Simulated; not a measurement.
**C2HClOSe: a spread of methods and bases**

How do the results and run time of C2HClOSe respond when the settings are drawn wide?

Computed with an electronic-structure code, Gaussian basis. Level: the settings change from run to run.

## 1. The relaxed structure

The geometry comes from an earlier relaxation with PBE0-D4 in a triple-zeta def2 set; it is a stationary point.

6 atoms, charge 0, spin multiplicity 1.

Atoms are counted from 1 here; the program's logs count them from 0.

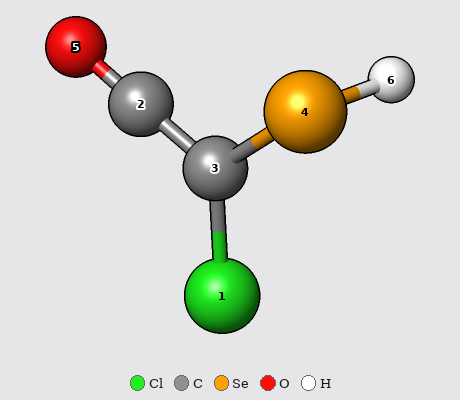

The structure; chlorine green, carbon grey, selenium orange, oxygen red, hydrogen white; atoms are numbered from 1 in the order of the file.

## 2. PBE/def2-TZVP

Options: density fitting with def2-universal-jkfit, D3(BJ) dispersion.

The input, in.yaml:

```yaml
crystal:
  periodic: [false, false, false]
  atoms:
    - {symbol: Cl, position_ang: [1.527400, -0.646348, -1.351419]}
    - {symbol: C, position_ang: [-0.044702, -0.945124, 0.749568]}
    - {symbol: C, position_ang: [0.426256, -0.099046, -0.140982]}
    - {symbol: Se, position_ang: [-0.148312, 1.676495, 0.067128]}
    - {symbol: O, position_ang: [-0.464775, -1.672934, 1.541264]}
    - {symbol: H, position_ang: [-1.253766, 1.623057, -0.911659]}
basis:
  gaussian: {orbitals: def2-TZVP, fitting: {mean_field: def2-universal-jkfit}}
hamiltonian: {xc: {name: PBE}, dispersion: d3bj}
```

Launch:

```bash
$ dft run in.yaml --threads 4 --pin off --events-out ev --progress --plain --max-ram 10444MiB
```

Log:

```text
Functional definition: PBE
  name "PBE"
  cite "Perdew, Burke & Ernzerhof, Phys. Rev. Lett. 77, 3865 (1996) doi:10.1103/PhysRevLett.77.3865"
  parent pbe
  parameter kappa = 0.804
  parameter beta = 0.06672455060314922
  exchange = pbe_x(kappa = kappa, mu = beta*pi^2/3)
  correlation = pbe_c(beta = beta)
639 factors; integrals over basis functions are off by at most 8.8e-1 eV
mean field evaluation 1: about -81982.1524 eV, gradient 6.4e1 eV
mean field evaluation 2: about -81920.9740 eV, gradient 1.5e2 eV
mean field evaluation 4: about -81989.0923 eV, gradient 2.9e1 eV
mean field evaluation 8: about -81990.8187 eV, gradient 3.5e-1 eV
mean field evaluation 16: about -81990.8191 eV, gradient 1.5e-4 eV
mean field -81990.81905940 eV, -3013.1070250596 hartree, gradient 2.7e-5 eV, S^2 0.000000; 0 other end points of the search recorded, 0 dependent functions left out
reference -81990.81909367 eV, -3013.1070263190 hartree; 36, 36 occupied and 148, 148 virtual orbitals, 639 factors
Total energy: -81990.99071993 eV, -3013.1133334678 hartree
```

It took 0.8 s on 4 threads of Intel Xeon Platinum 8488C, shared host.

## 3. wB97X/ANO-RCC-VTZP

Set apart from the defaults: charge -1, multiplicity 2.

in.yaml, as its differences from that of step 2:

```diff
@@ -10,3 +10,6 @@
 basis:
-  gaussian: {orbitals: def2-TZVP, fitting: {mean_field: def2-universal-jkfit}}
-hamiltonian: {xc: {name: PBE}, dispersion: d3bj}
+  gaussian: {orbitals: ANO-RCC-VTZP}
+total_charge: -1
+magnetization: {spin_polarized: true, initial_magnetization: 1}
+hamiltonian: {xc: {name: wB97X}}
+output: {forces: true}
```

Same command.

Log (excerpt; [...] marks lines left out):

```text
Functional definition: wB97X
  name "wB97X"
  cite "Chai & Head-Gordon, J. Chem. Phys. 128, 084106 (2008) doi:10.1063/1.2834918"
  cite "Becke, J. Chem. Phys. 107, 8554 (1997) doi:10.1063/1.475007"
[...]
  # The coefficients of nought are those of the uniform gas.
[...]
      + exact_x_lr(omega)
[...]
      + integral(e_c_pw_opposite_spin*poly(b97_u_opposite, 1, cos1, cos2, cos3, cos4))
1465 factors; their error is unknown
310 factors; integrals over basis functions are off by at most 1.7e-5 eV
[...]
mean field -82823.26496125 eV, -3043.6988477008 hartree, gradient 5.3e-5 eV, S^2 0.756205; 2 other end points of the search recorded, 0 dependent functions left out
[...]
reference -82823.26492146 eV, -3043.6988462382 hartree; 37, 36 occupied and 144, 145 virtual orbitals, 1465 factors
Total energy: -82823.26492146 eV, -3043.6988462382 hartree
Relativity: scalar
Atom 0 at     1.527400    -0.646348    -1.351419 Å, force     1.523153     0.009735    -1.960918 eV/Å
Atom 1 at    -0.044702    -0.945124     0.749568 Å, force     2.446787     3.763532    -4.408777 eV/Å
Atom 2 at     0.426256    -0.099046    -0.140982 Å, force    -1.787382    -1.271880     3.009992 eV/Å
Atom 3 at    -0.148312     1.676495     0.067128 Å, force     0.056393     1.046190    -0.770826 eV/Å
Atom 4 at    -0.464775    -1.672934     1.541264 Å, force    -2.205103    -3.787791     4.110301 eV/Å
Atom 5 at    -1.253766     1.623057    -0.911659 Å, force    -0.033849     0.240213     0.020228 eV/Å
Dipole moment:    -0.046827     0.660943    -0.246408 e Å
```

Wall time 18 s (4 threads of Intel Xeon Platinum 8488C, shared host); peak memory 1.1 GiB.

Largest force 6.292 eV/Å, ⟨S²⟩ 0.756.

## 4. RPA/aug-cc-pVDZ

in.yaml, as its differences from that of step 3:

```diff
@@ -10,6 +10,4 @@
 basis:
-  gaussian: {orbitals: ANO-RCC-VTZP}
-total_charge: -1
-magnetization: {spin_polarized: true, initial_magnetization: 1}
-hamiltonian: {xc: {name: wB97X}}
-output: {forces: true}
+  gaussian: {orbitals: aug-cc-pVDZ}
+hamiltonian: {xc: {name: PBE0}}
+correlation: {method: rpa}
```

Same command.

Log (excerpt; [...] marks lines left out):

```text
Functional definition: PBE0
  name "PBE0"
  cite "Adamo & Barone, J. Chem. Phys. 110, 6158 (1999) doi:10.1063/1.478522"
  cite "Perdew, Burke & Ernzerhof, Phys. Rev. Lett. 77, 3865 (1996) doi:10.1103/PhysRevLett.77.3865"
  parent pbe
[...]
1457 factors; integrals over basis functions are off by at most 9.9e-4 eV
[...]
mean field -81991.62687297 eV, -3013.1367116609 hartree, gradient 5.8e-6 eV, S^2 0.000000; 0 other end points of the search recorded, 0 dependent functions left out
17 core orbitals not correlated: weight in the atoms' cores, before any rotation towards them, 1.000 or more for the frozen orbitals, at most 0.000 for the correlated occupied ones
reference -81918.08268215 eV, -3010.4340124981 hartree; 19, 19 occupied and 105, 105 virtual orbitals, 1457 factors
Total energy: -81946.01586557 eV, -3011.4605380552 hartree
```

Wall time 2.8 s (4 threads of Intel Xeon Platinum 8488C, shared host).

## 5. PBE0/pcseg-2

Options: coordinates scaled by 0.96, a point charge of -1.00 e beside it, relativity set to none.

The input, in.yaml:

```yaml
crystal:
  periodic: [false, false, false]
  atoms:
    - {symbol: Cl, position_ang: [1.466304, -0.620494, -1.297362]}
    - {symbol: C, position_ang: [-0.042914, -0.907319, 0.719585]}
    - {symbol: C, position_ang: [0.409206, -0.095085, -0.135343]}
    - {symbol: Se, position_ang: [-0.142380, 1.609435, 0.064443]}
    - {symbol: O, position_ang: [-0.446184, -1.606016, 1.479613]}
    - {symbol: H, position_ang: [-1.203616, 1.558134, -0.875193]}
basis:
  gaussian: {orbitals: pcseg-2, point_charges: [{charge: -1.00, position_ang: [4.398, -0.321, 0.457]}]}
hamiltonian: {xc: {name: PBE0}, pseudopotentials: {relativity: none}}
output: {forces: true}
```

The command is unchanged.

Log (excerpt; [...] marks lines left out):

```text
Functional definition: PBE0
  name "PBE0"
  cite "Adamo & Barone, J. Chem. Phys. 110, 6158 (1999) doi:10.1063/1.478522"
  cite "Perdew, Burke & Ernzerhof, Phys. Rev. Lett. 77, 3865 (1996) doi:10.1103/PhysRevLett.77.3865"
  parent pbe
[...]
1200 factors; their error is unknown
[...]
mean field -81994.54120011 eV, -3013.2438112079 hartree, gradient 2.5e-5 eV, S^2 0.000000; 0 other end points of the search recorded, 0 dependent functions left out
[...]
reference -81994.54122738 eV, -3013.2438122100 hartree; 36, 36 occupied and 145, 145 virtual orbitals, 1200 factors
Total energy: -81994.54122738 eV, -3013.2438122100 hartree
Atom 0 at     1.466304    -0.620494    -1.297362 Å, force     1.410798    -0.605298    -1.495074 eV/Å
Atom 1 at    -0.042914    -0.907319     0.719585 Å, force     0.979136     1.627879    -1.527789 eV/Å
Atom 2 at     0.409206    -0.095085    -0.135343 Å, force     0.791817     0.934322    -1.558675 eV/Å
Atom 3 at    -0.142380     1.609435     0.064443 Å, force     0.467585     2.113383     1.240847 eV/Å
Atom 4 at    -0.446184    -1.606016     1.479613 Å, force    -2.357708    -4.084303     4.353861 eV/Å
Atom 5 at    -1.203616     1.558134    -0.875193 Å, force    -1.179271     0.019532    -1.004920 eV/Å
Dipole moment:     0.214646     0.044510    -0.095790 e Å
```

Run time: 1.9 s. Hardware: 4 threads of Intel Xeon Platinum 8488C, shared host; peak memory 0.49 GiB.

Largest force 6.418 eV/Å, dipole 1.15 D.

## 6. r2SCAN50/STO-3G

This run has charge +1, multiplicity 2, restricted open-shell orbitals, D3(BJ) with three-body dispersion, the search for lower states set to light.

The input, in.yaml:

```yaml
crystal:
  periodic: [false, false, false]
  atoms:
    - {symbol: Cl, position_ang: [1.527400, -0.646348, -1.351419]}
    - {symbol: C, position_ang: [-0.044702, -0.945124, 0.749568]}
    - {symbol: C, position_ang: [0.426256, -0.099046, -0.140982]}
    - {symbol: Se, position_ang: [-0.148312, 1.676495, 0.067128]}
    - {symbol: O, position_ang: [-0.464775, -1.672934, 1.541264]}
    - {symbol: H, position_ang: [-1.253766, 1.623057, -0.911659]}
basis:
  gaussian: {orbitals: STO-3G}
total_charge: 1
magnetization: {spin_polarized: false, initial_magnetization: 1}
hamiltonian: {xc: {name: r2SCAN50}, dispersion: d3bjatm}
scf: {lower_state_search: light}
```

Same command.

Log (excerpt; [...] marks lines left out):

```text
Functional definition: r2SCAN50
  name "r2SCAN50"
  cite "Bursch, Neugebauer, Ehlert & Grimme, J. Chem. Phys. 156, 134105 (2022) doi:10.1063/5.0086040"
  cite "Furness, Kaplan, Ning, Perdew & Sun, J. Phys. Chem. Lett. 11, 8208 (2020) doi:10.1021/acs.jpclett.0c02405"
  cite "Furness, Kaplan, Ning, Perdew & Sun, J. Phys. Chem. Lett. 11, 9248 (2020) doi:10.1021/acs.jpclett.0c03077"
  parent r2scan
[...]
506 factors; integrals over basis functions are off by at most 2.5e-5 eV
[...]
mean field -81087.14945275 eV, -2979.8977795447 hartree, gradient 2.6e-5 eV, S^2 0.750000; 2 other end points of the search recorded, 0 dependent functions left out
reference -81087.14945518 eV, -2979.8977796338 hartree; 36, 35 occupied and 7, 8 virtual orbitals, 506 factors
Total energy: -81087.21363488 eV, -2979.9001381946 hartree
```

It took 1.2 s on 4 threads of Intel Xeon Platinum 8488C, shared host.

## 7. revPBE0/aug-pcseg-2

Set apart from the defaults: multiplicity 3, density fitting with def2-universal-jkfit, relativity set to none.

in.yaml, as its differences from that of step 6:

```diff
@@ -10,6 +10,4 @@
 basis:
-  gaussian: {orbitals: STO-3G}
-total_charge: 1
-magnetization: {spin_polarized: false, initial_magnetization: 1}
-hamiltonian: {xc: {name: r2SCAN50}, dispersion: d3bjatm}
-scf: {lower_state_search: light}
+  gaussian: {orbitals: aug-pcseg-2, fitting: {mean_field: def2-universal-jkfit}}
+magnetization: {spin_polarized: true, initial_magnetization: 2}
+hamiltonian: {xc: {name: revPBE0}, pseudopotentials: {relativity: none}}
```

Same command.

Log (excerpt; [...] marks lines left out):

```text
Functional definition: revPBE0
  name "revPBE0"
  cite "Zhang & Yang, Phys. Rev. Lett. 80, 890 (1998) doi:10.1103/PhysRevLett.80.890"
  cite "Adamo & Barone, J. Chem. Phys. 110, 6158 (1999) doi:10.1063/1.478522"
  cite "Perdew, Burke & Ernzerhof, Phys. Rev. Lett. 77, 3865 (1996) doi:10.1103/PhysRevLett.77.3865"
[...]
639 factors; integrals over basis functions are off by at most 1.1e0 eV
[...]
mean field -82000.23703077 eV, -3013.4531291238 hartree, gradient 6.1e-5 eV, S^2 2.010388; 0 other end points of the search recorded, 0 dependent functions left out
reference -82000.23709916 eV, -3013.4531316371 hartree; 37, 35 occupied and 233, 235 virtual orbitals, 639 factors
Total energy: -82000.23709916 eV, -3013.4531316371 hartree
```

Run time: 5.5 s. Hardware: 4 threads of Intel Xeon Platinum 8488C, shared host; peak memory 0.68 GiB.

⟨S²⟩ 2.010.

## 8. B2PLYP/def2-TZVPP

Options: density fitting with def2-universal-jkfit, a grid of angular degree 23.

in.yaml, as its differences from that of step 7:

```diff
@@ -10,4 +10,4 @@
 basis:
-  gaussian: {orbitals: aug-pcseg-2, fitting: {mean_field: def2-universal-jkfit}}
-magnetization: {spin_polarized: true, initial_magnetization: 2}
-hamiltonian: {xc: {name: revPBE0}, pseudopotentials: {relativity: none}}
+  gaussian: {orbitals: def2-TZVPP, fitting: {mean_field: def2-universal-jkfit}, final_grid: {core_spheres: 8, valence_spheres: 7, degree: 23}}
+hamiltonian: {xc: {name: B2PLYP}}
+output: {forces: true}
```

Same command.

Log (excerpt; [...] marks lines left out):

```text
Functional definition: B2PLYP
  name "B2PLYP"
  cite "Grimme, J. Chem. Phys. 124, 034108 (2006) doi:10.1063/1.2148954"
  cite "Becke, Phys. Rev. A 38, 3098 (1988) doi:10.1103/PhysRevA.38.3098"
  cite "Lee, Yang & Parr, Phys. Rev. B 37, 785 (1988) doi:10.1103/PhysRevB.37.785"
[...]
639 factors; integrals over basis functions are off by at most 1.4e0 eV
[...]
mean field -81984.38150391 eV, -3012.8704492591 hartree, gradient 5.7e-6 eV, S^2 0.000000; 0 other end points of the search recorded, 0 dependent functions left out
17 core orbitals not correlated: weight in the atoms' cores, before any rotation towards them, 1.000 or more for the frozen orbitals, at most 0.000 for the correlated occupied ones
reference -81984.38166172 eV, -3012.8704550586 hartree; 19, 19 occupied and 161, 161 virtual orbitals, 639 factors
second order -32.95604295 eV of doubles, -0.00000000 eV of singles
[...]
Total energy: -81993.27979332 eV, -3013.1974553633 hartree
Atom 0 at     1.527400    -0.646348    -1.351419 Å, force     0.196144    -0.092819    -0.221322 eV/Å
Atom 1 at    -0.044702    -0.945124     0.749568 Å, force     0.204918     0.259720    -0.352046 eV/Å
Atom 2 at     0.426256    -0.099046    -0.140982 Å, force    -0.058854     0.058613     0.062640 eV/Å
Atom 3 at    -0.148312     1.676495     0.067128 Å, force    -0.139698     0.237350    -0.077388 eV/Å
Atom 4 at    -0.464775    -1.672934     1.541264 Å, force    -0.278021    -0.478942     0.521673 eV/Å
Atom 5 at    -1.253766     1.623057    -0.911659 Å, force     0.075510     0.016077     0.066443 eV/Å
Dipole moment:    -0.137049     0.159827    -0.074527 e Å
```

Wall time 3.1 s (4 threads of Intel Xeon Platinum 8488C, shared host); peak memory 0.56 GiB.

Largest force 0.761 eV/Å, dipole 1.07 D.

## 9. SVWN5/aug-cc-pVTZ

Options: charge +1, multiplicity 2.

in.yaml, as its differences from that of step 8:

```diff
@@ -10,4 +10,6 @@
 basis:
-  gaussian: {orbitals: def2-TZVPP, fitting: {mean_field: def2-universal-jkfit}, final_grid: {core_spheres: 8, valence_spheres: 7, degree: 23}}
-hamiltonian: {xc: {name: B2PLYP}}
+  gaussian: {orbitals: aug-cc-pVTZ}
+total_charge: 1
+magnetization: {spin_polarized: true, initial_magnetization: 1}
+hamiltonian: {xc: {name: SVWN5}}
 output: {forces: true}
```

Launched as before.

Log (excerpt; [...] marks lines left out):

```text
Functional definition: SVWN5
  name "SVWN5"
  cite "Dirac, Proc. Camb. Phil. Soc. 26, 376 (1930) doi:10.1017/S0305004100016108"
  cite "Slater, Phys. Rev. 81, 385 (1951) doi:10.1103/PhysRev.81.385"
  cite "Vosko, Wilk & Nusair, Can. J. Phys. 58, 1200 (1980) doi:10.1139/p80-159"
[...]
1456 factors; their error is unknown
[...]
mean field -81836.46453277 eV, -3007.4346008313 hartree, gradient 8.1e-6 eV, S^2 0.751178; 4 other end points of the search recorded, 0 dependent functions left out
[...]
reference -81836.46458386 eV, -3007.4346027090 hartree; 36, 35 occupied and 234, 235 virtual orbitals, 1456 factors
Total energy: -81836.46458386 eV, -3007.4346027090 hartree
Atom 0 at     1.527400    -0.646348    -1.351419 Å, force    -0.966383     0.210794     0.787305 eV/Å
Atom 1 at    -0.044702    -0.945124     0.749568 Å, force    -0.951577    -2.049285     2.397987 eV/Å
Atom 2 at     0.426256    -0.099046    -0.140982 Å, force     1.471368     1.174332    -2.466324 eV/Å
Atom 3 at    -0.148312     1.676495     0.067128 Å, force    -0.006778    -0.046626     0.735508 eV/Å
Atom 4 at    -0.464775    -1.672934     1.541264 Å, force     0.429556     0.832734    -0.929496 eV/Å
Atom 5 at    -1.253766     1.623057    -0.911659 Å, force     0.023815    -0.121949    -0.524980 eV/Å
Dipole moment:    -0.084593    -0.134703    -0.139577 e Å
```

It took 4.3 s on 4 threads of Intel Xeon Platinum 8488C, shared host; peak memory 0.59 GiB.

Largest force 3.295 eV/Å, ⟨S²⟩ 0.751.

## 10. r2SCAN50/def2-TZVPP

Options: atoms shaken by 0.03 Å, the search for lower states set to light.

The input, in.yaml:

```yaml
crystal:
  periodic: [false, false, false]
  atoms:
    - {symbol: Cl, position_ang: [1.525665, -0.677830, -1.362690]}
    - {symbol: C, position_ang: [0.000472, -1.009887, 0.772298]}
    - {symbol: C, position_ang: [0.463081, -0.092208, -0.147856]}
    - {symbol: Se, position_ang: [-0.168385, 1.730210, 0.087728]}
    - {symbol: O, position_ang: [-0.480061, -1.661791, 1.548616]}
    - {symbol: H, position_ang: [-1.256874, 1.669103, -0.883684]}
basis:
  gaussian: {orbitals: def2-TZVPP}
hamiltonian: {xc: {name: r2SCAN50}}
scf: {lower_state_search: light}
output: {forces: true}
```

Launched as before.

Log (excerpt; [...] marks lines left out):

```text
Functional definition: r2SCAN50
  name "r2SCAN50"
  cite "Bursch, Neugebauer, Ehlert & Grimme, J. Chem. Phys. 156, 134105 (2022) doi:10.1063/5.0086040"
  cite "Furness, Kaplan, Ning, Perdew & Sun, J. Phys. Chem. Lett. 11, 8208 (2020) doi:10.1021/acs.jpclett.0c02405"
  cite "Furness, Kaplan, Ning, Perdew & Sun, J. Phys. Chem. Lett. 11, 9248 (2020) doi:10.1021/acs.jpclett.0c03077"
  parent r2scan
[...]
1487 factors; their error is unknown
[...]
mean field -82004.61160002 eV, -3013.6138915787 hartree, gradient 7.4e-5 eV, S^2 0.000000; 0 other end points of the search recorded, 0 dependent functions left out
[...]
reference -82004.61160545 eV, -3013.6138917781 hartree; 36, 36 occupied and 161, 161 virtual orbitals, 1487 factors
Total energy: -82004.61160545 eV, -3013.6138917781 hartree
Atom 0 at     1.525665    -0.677830    -1.362690 Å, force    -0.112561     0.297557     0.120544 eV/Å
Atom 1 at     0.000472    -1.009887     0.772298 Å, force     1.236230     4.022083    -3.383987 eV/Å
Atom 2 at     0.463081    -0.092208    -0.147856 Å, force    -1.356769    -1.462070     2.309306 eV/Å
Atom 3 at    -0.168385     1.730210     0.087728 Å, force     0.625193    -1.512494    -0.205940 eV/Å
Atom 4 at    -0.480061    -1.661791     1.548616 Å, force    -0.405976    -1.276484     1.151250 eV/Å
Atom 5 at    -1.256874     1.669103    -0.883684 Å, force     0.013883    -0.068593     0.008827 eV/Å
Dipole moment:    -0.165073     0.096440    -0.034570 e Å
```

It took 3.3 s on 4 threads of Intel Xeon Platinum 8488C, shared host; peak memory 0.64 GiB.

Largest force 5.400 eV/Å, dipole 0.93 D.

## 11. All runs side by side

```tsv
level	charge	multiplicity	geometry	functions	energy (eV)	time
PBE/def2-TZVP	0	1	relaxed	184	-81990.991	0.8 s
wB97X/ANO-RCC-VTZP	-1	2	relaxed	181	-82823.265	18 s
RPA/aug-cc-pVDZ	0	1	relaxed	141	-81946.016	2.8 s
PBE0/pcseg-2	0	1	scaled, point charge	181	-81994.541	1.9 s
r2SCAN50/STO-3G	1	2	relaxed	43	-81087.214	1.2 s
revPBE0/aug-pcseg-2	0	3	relaxed	270	-82000.237	5.5 s
B2PLYP/def2-TZVPP	0	1	relaxed	197	-81993.280	3.1 s
SVWN5/aug-cc-pVTZ	1	2	relaxed	270	-81836.465	4.3 s
r2SCAN50/def2-TZVPP	0	1	shaken	197	-82004.612	3.3 s
```

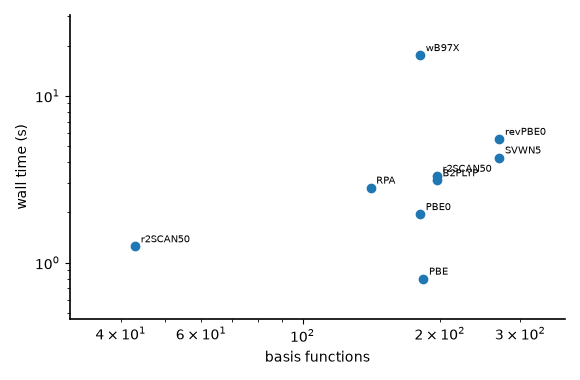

Wall time against the number of basis functions (shared host).

## 12. What came out

```
                                         quantity                     value
                                             runs                         9
                                         quickest      PBE/def2-TZVP, 0.8 s
                                          slowest  wB97X/ANO-RCC-VTZP, 18 s
spread of total energies, same state and geometry                   47.3 eV
```

Run time spans a factor of 22, from PBE/def2-TZVP to wB97X/ANO-RCC-VTZP. The jobs differ in tasks and options as well as level. The totals spread over 47 eV; they can't be compared across methods or bases. At the PBE0-D4/def2-TZVP geometry and in the same state, runs without warnings or point charges leave forces up to 0.76 eV/Å (B2PLYP/def2-TZVPP), against 5.4 eV/Å where the atoms were moved.
